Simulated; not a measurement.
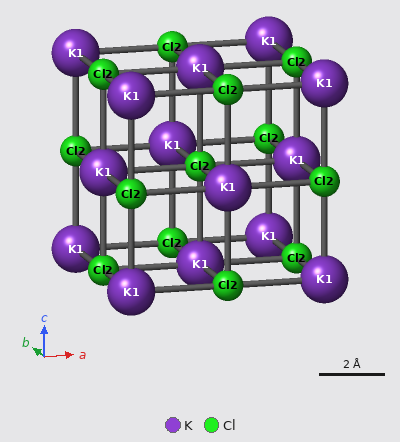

Fig. 1: The input geometry (ball-and-stick view of the cell 4 times as large as that of the calculation, set on its symmetry axes, seen slightly off an axis; atoms are numbered from 1 in the order of the input).

Single-point calculation, with input and output: KCl

System: KCl (Fm-3m, 2 atoms in the cell).
Method: DFT, PBEsol, all-electron LAPW, scalar-relativistic; levels and slopes on a fine mesh, no spin polarisation.

The structure derives from an entry of the Crystallography Open Database. Figures and captions count atoms from 1; the log counts them from 0 in places.

Input file:
```yaml
crystal:
  lattice:
    - [3.12127758115, 3.12127758115, 0.0]
    - [-3.12127758115, 3.12127758115, 0.0]
    - [0.0, 3.12127758115, 3.12127758115]
  atoms:
    - { symbol: K, position: [0.0, 0.0, 0.0] }
    - { symbol: Cl, position: [0.5, 0.5, 0.0] }
kpoints:
  mp_grid: { grid: [6, 6, 6] }
scf:
  occupations: { method: fixed }
hamiltonian:
  xc: pbesol
  pseudopotentials: { kind: all_electron, lapw: { basis_error: 0.001 } }
output:
  forces: true
  stress: true
  eigenvalues: true
  eigenstates:
    nscf_kmesh: { grid: [10, 10, 10] }
    de_dk: true
    e_range: [-9, 15.1036611476]
checkpoint:
  write: ck
  write_wavefunctions: false
```

Run as:
```bash
dft run input.yaml --threads 1 --pin off --max-ram 3072MiB --backend cpu --events-out ev --progress --plain --runs-dir out
```

The program's output:
```
LAPW: plane waves up to 6.104 Å⁻¹, error target 1.0e-3 eV per atom; small_component_spin mean_spin; Cl in spheres of 1.534 Å, 15 of its electrons in bands, Dirac shells []; K in spheres of 1.587 Å, 9 of its electrons in bands, Dirac shells [] (how accurate: hamiltonian.pseudopotentials.lapw.basis_error, Limitations)
Engine: dft, x86_64-unknown-linux-gnu
Pseudopotentials: kind: all_electron
Pseudopotential: K, LAPW, valence charge 9, lapw/all_electron/scalar/gaussian/K, Koelling and Harmon's equation, gaussian nucleus
Pseudopotential: Cl, LAPW, valence charge 15, lapw/all_electron/scalar/gaussian/Cl, Koelling and Harmon's equation, gaussian nucleus
Functional definition: PBEsol
  exchange = pbesol_x
  correlation = pbesol_c
davidson cushion auto → on  (no smearing: the cushion is to keep the highest requested band from converging to the state above it; pin scf.eigensolver.cushion to override)
Crystal: 2 atoms, lattice volume = 60.817 Å³
Basis set: ecut = 141.9438237021059 eV, 259 PW (Γ), exchange–correlation at level 2
Bands: 16, of which v1, the nominal top of the filled ones, is band 12 counted from 1 (11 counted from 0)
Symmetry: 48 space group operations
Space group: Fm-3m (ITA 225), of the structure as read, at distance tolerance 3.9e-5 Å
k-points: 16 of 216
Non-local potential: K, projectors of the file, none
Non-local potential: Cl, projectors of the file, none
Initial density: superposition of atomic densities (chi_scale 0.1, normalization cell, long waves kept (reshape's long-wave potential 0.00 eV rms))
Initial wavefunctions: plane waves of lowest kinetic energy (no species holds an atomic orbital)
Functional: x = pbesol(κ = 0.804, μ = 0.12345679012345678), c = pbesol(β = 0.046)
iter 1 solved again at ethr=1.83e-3 eV; its pass at ethr=1.00e-1 eV (dr2=4.40e-1 eV) is discarded
SCF iter   1: F=—  HF=-28906.379335 eV  |F-HF|=—  |Δ(HF+E_count)|=         —  Δρ=1.76e-2  dr2=4.39e-1  ethr=1.83e-3  ⟨swp⟩=2.1  Hψ=1717  notcnv=0
preconditioner: auto → none  [insulator: Δε(μ)=5.776 eV  Ē_g=15.334 eV  n_scr=14 (ndim 8)  ℏωp=17.8 eV  f_vac=0.000  ε∞_Penn≈2.3]
iter 2 solved again at ethr=6.82e-5 eV; its pass at ethr=1.83e-3 eV (dr2=1.64e-2 eV) is discarded
SCF iter   2: F=—  HF=-28906.126642 eV  |F-HF|=—  |Δ(HF+E_count)|=   2.53e-1  Δρ=3.65e-3  dr2=1.64e-2  ethr=6.82e-5  ⟨swp⟩=2.1  Hψ=1461  notcnv=0
SCF iter   3: F=—  HF=-28906.126698 eV  |F-HF|=—  |Δ(HF+E_count)|=   5.62e-5  Δρ=2.67e-3  dr2=9.85e-3  ethr=6.81e-5  ⟨swp⟩=3.0  Hψ=913  notcnv=0
SCF iter   4: F=—  HF=-28906.132229 eV  |F-HF|=—  |Δ(HF+E_count)|=   5.53e-3  Δρ=6.07e-4  dr2=4.93e-4  ethr=4.10e-5  ⟨swp⟩=3.2  Hψ=918  notcnv=0
SCF iter   5: F=—  HF=-28906.132783 eV  |F-HF|=—  |Δ(HF+E_count)|=   5.54e-4  Δρ=8.69e-5  dr2=9.75e-6  ethr=2.06e-6  ⟨swp⟩=3.8  Hψ=963  notcnv=0
SCF iter   6: F=—  HF=-28906.132775 eV  |F-HF|=—  |Δ(HF+E_count)|=   7.73e-6  Δρ=3.79e-6  dr2=1.65e-8  ethr=4.06e-8  ⟨swp⟩=4.0  Hψ=996  notcnv=0
SCF iter   7: F=—  HF=-28906.132775 eV  |F-HF|=—  |Δ(HF+E_count)|=   3.64e-8  Δρ=6.60e-7  dr2=3.53e-10  ethr=6.87e-11  ⟨swp⟩=4.1  Hψ=1082  notcnv=0
SCF iter   8: F=—  HF=-28906.132775 eV  |F-HF|=—  |Δ(HF+E_count)|=   1.78e-9  Δρ=1.43e-7  dr2=1.39e-11  ethr=3.32e-12 (applied; sched 1.47e-12)  ⟨swp⟩=3.8  Hψ=968  notcnv=0
SCF iter   9: F=-28906.132775 eV  HF=-28906.132775 eV  |F-HF|=1.82e-11  |Δ(HF+E_count)|=  2.29e-10  Δρ=1.48e-8  dr2=1.62e-13  ethr=3.21e-12 (applied; sched 1.00e-12)  ⟨swp⟩=3.3  Hψ=926  notcnv=0
SCF 1 converged in 9 iterations: F = -28906.132775 eV  dr2 = 1.62e-13
NSCF: frozen V_eff on 47 k-points
SCF converged after 9 iterations
Free energy (F): -28906.132775 eV
Harris-Foulkes:  -28906.132775 eV  (|F-HF|=1.82e-11)
Internal energy: -28906.132775 eV  (E = F + TS)
E sigma→0 (E₀):  -28906.132775 eV
Fermi energy:    1.399674 eV
--- Per-component energies (eV) ---
  E_band       = -1687.184388
  E_kinetic    = 29078.559948
  E_xc         = -1637.194311
  E_electrostatic = -56347.498412  (all electrons and nuclei)
  E_smearing   = -0.000000  (= −TS)
  E_closure    = 0.000000  (closes the sum)
  E_atoms      = -28899.147947  (free atoms, spherical and without spin; not in F)
  Σ components = -28906.132775   (vs F -28906.132775, Δ=0.00e0)
  Basis errors (estimates in eV, not in F): energy 3.9e-4 per atom: plane waves 3.6e-4 (1.9e-4 summed), levels above the bands 0.0e0, relativity 9.8e-9, radial functions 3.5e-5, core shells 5.8e-7; eigenvalues (radial functions only) 1.6e-5; not estimated: angular momenta, meshes, grids; target (lapw.basis_error) 1.0e-3; muffin-tin radii Cl 1.534 Å, K 1.587 Å
--- Forces (eV/Å), atoms counted from 1 ---
  atom   1  K      0.00000000    -0.00000000    -0.00000000
  atom   2  Cl     0.00000000     0.00000000    -0.00000000
  max |Σ_I F_I| component: 2.33e-31 eV/Å
--- Stress (GPa, compression-positive) ---
        0.009319      -0.000000       0.000000
       -0.000000       0.009319       0.000000
        0.000000       0.000000       0.009319
  P = ⅓ Tr σ = 0.0093 GPa (0.093 kbar)
--- Band table (eV; the first three rows and the last of 16) ---
  k-point 0: bands = ["-241.2763", "-180.4834", "-180.4834", "-180.4834", "-25.5835", "-10.7183", "-9.1118", "-9.1118", "-9.1118", "1.3997", "1.3997", "1.3997", "6.5035", "9.6841", "9.6841", "9.6841"]
  k-point 1: bands = ["-241.2763", "-180.4834", "-180.4834", "-180.4834", "-25.5794", "-10.7656", "-9.1275", "-9.1275", "-9.0347", "0.9550", "1.3258", "1.3258", "7.2968", "9.0008", "10.4067", "10.4067"]
  k-point 2: bands = ["-241.2763", "-180.4834", "-180.4834", "-180.4834", "-25.5713", "-10.7194", "-9.1593", "-9.1593", "-9.1084", "0.6458", "1.2107", "1.2107", "8.1073", "8.7293", "11.2751", "12.0055"]
  k-point 15: bands = ["-241.2763", "-180.4834", "-180.4834", "-180.4834", "-25.5681", "-10.7665", "-9.1995", "-9.1790", "-8.9933", "0.6406", "0.9352", "1.0197", "9.2507", "9.5052", "11.1256", "11.4122"]
--- Fermi surface from the table of eigenstates not read: on its mesh, or on one of the eight of every second point, the electrons fill whole bands (an insulator's do; a metal wants a denser output.eigenstates.nscf_kmesh) ---
```

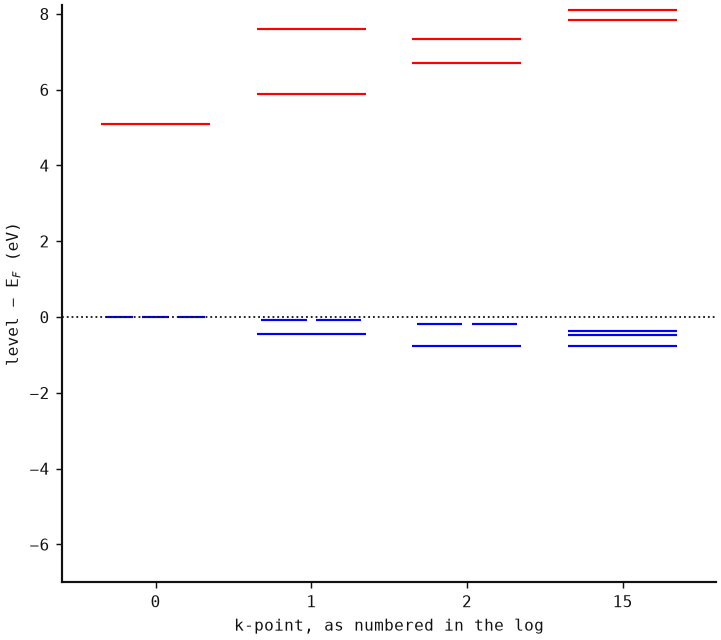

Fig. 2: Kohn–Sham levels near the Fermi level (dotted) at the few k-points that the log prints; levels within 0.02 eV of each other stand side by side. Among these points the highest filled and lowest empty levels are 5.10 eV apart, which is the gap on the mesh.

Summary:

```tsv
quantity	value
outcome	converged
space group (tolerance 0.01 Å)	Fm-3m (225)
electrons in bands (core shells apart)	24
free energy	−28906.1328 eV
Fermi energy	1.400 eV
gap on the k-point mesh	5.10 eV
pressure	0.01 GPa
largest force (length of the vector)	under 0.001 eV/Å
hardware	1 thread of Intel Xeon (Sapphire Rapids), 64 GiB of memory available, shared host
wall time	5.2 s
peak memory	0.28 GiB
```
